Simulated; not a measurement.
# Infrared lines of CaS

Oldhamite (CaS), cubic, space group Fm3̄m (No. 225); a = 5.686 Å. Zone-centre modes computed with PBE by linear response (a plane-wave cutoff of 420 eV and 8 × 8 × 8 k-points). Each line is drawn with a width of 10 cm⁻¹, chosen for the plot; the lines are those of transverse modes, and the longitudinal ones of polar modes lie higher.

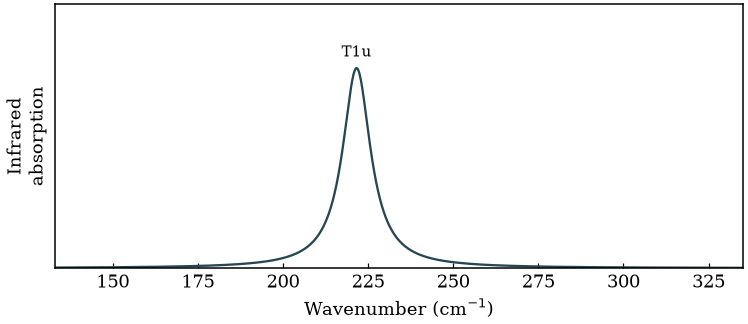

With two atoms in the primitive cell there are 3 optical modes. The two transverse ones lie at 221.6 cm⁻¹; the longitudinal one is lifted by its electric field. The vibrations raise the dielectric constant from 5.02 (electrons alone) to 11.84. By the Lyddane–Sachs–Teller relation the longitudinal partner of the single infrared mode then lies at 341 cm⁻¹.

Measured cost: 7.4 s on 4 threads of Arm Neoverse V2, shared host (DFPT phonons, PBE, CaS, 2 atoms, k-mesh 8×8×8, cutoff 420 eV).
